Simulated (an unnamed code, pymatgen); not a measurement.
# Which functional gets the lattice constants of TiO₂ right?

Anatase (TiO₂) in the tetragonal space group I4₁/amd, with a = 3.785 Å and c = 9.520 Å, as measured (doi:10.1039/c1ce05185g). The cell and the atoms were relaxed at zero pressure with eight functionals in the unnamed code.

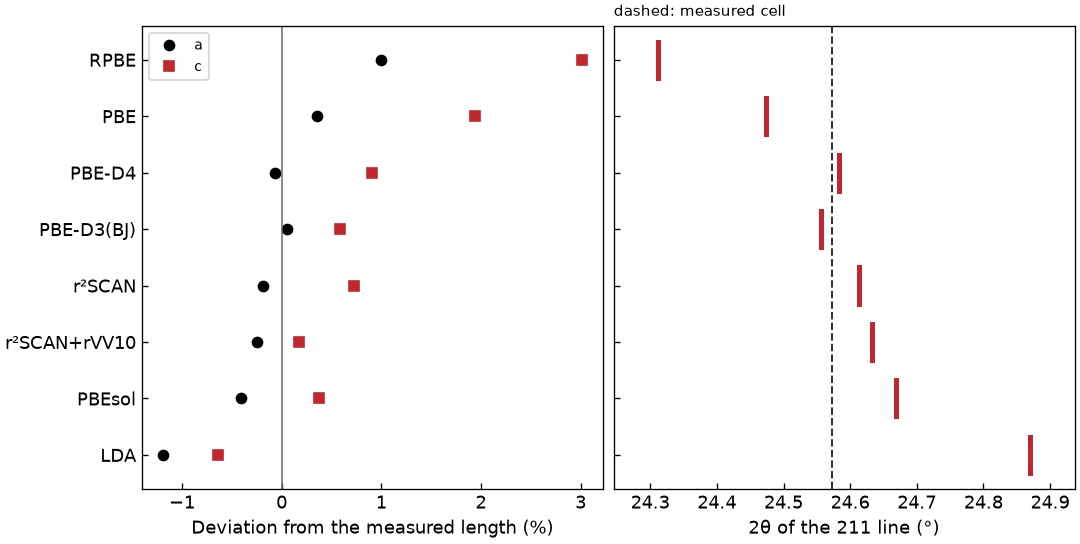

PBEsol, r²SCAN+rVV10 and r²SCAN come closest to the measured volume (−0.4 %, −0.3 % and +0.4 %); LDA gives the smallest cell (−3.0 %) and RPBE the largest (+5.1 %). LDA, PBEsol and PBE follow in their usual order: LDA binds most strongly, PBE least. The dispersion correction in PBE-D3(BJ) makes the cell's volume 1.9 % smaller than with PBE alone, most of all along c. In a powder pattern that matters: with Mo Kα₁ radiation (0.7093 Å) the (211) line stands at 24.57° for the measured cell and between 24.31° and 24.87° for the computed ones. The computed cells leave out thermal expansion and zero-point motion, which usually make a real cell slightly larger; it was measured at 298 K.

```
  functional  a (Å)  c (Å)  volume (%)
    measured  3.785  9.520            
         LDA  3.740  9.459        −3.0
      PBEsol  3.770  9.555        −0.4
r²SCAN+rVV10  3.775  9.536        −0.3
      r²SCAN  3.778  9.589        +0.4
  PBE-D3(BJ)  3.787  9.576        +0.7
      PBE-D4  3.782  9.606        +0.8
         PBE  3.798  9.704        +2.7
        RPBE  3.823  9.807        +5.1
```

What the underlying runs cost (TiO2), all on 4 threads of Arm Neoverse V1, shared host:

| program | run | level | atoms | k-mesh | cutoff | wall time |
| --- | --- | --- | --- | --- | --- | --- |
| pymatgen | X-ray powder pattern | – | – | – | – | 2 s |
| unnamed code | cell relaxation | PBE | 6 | 10×10×10 | 420 eV | 36 s |
| unnamed code | cell relaxation | LDA | 6 | 10×10×10 | 420 eV | 24 s |
| unnamed code | cell relaxation | PBEsol | 6 | 10×10×10 | 420 eV | 22 s |
| unnamed code | cell relaxation | PBE-D3(BJ) | 6 | 10×10×10 | 420 eV | 21 s |
| unnamed code | cell relaxation | PBE-D4 | 6 | 10×10×10 | 420 eV | 22 s |
| unnamed code | cell relaxation | RPBE | 6 | 10×10×10 | 420 eV | 25 s |
| unnamed code | cell relaxation | r2SCAN | 6 | 10×10×10 | 500 eV | 42 s |
| unnamed code | cell relaxation | r2SCAN+rVV10 | 6 | 10×10×10 | 500 eV | 39 s |
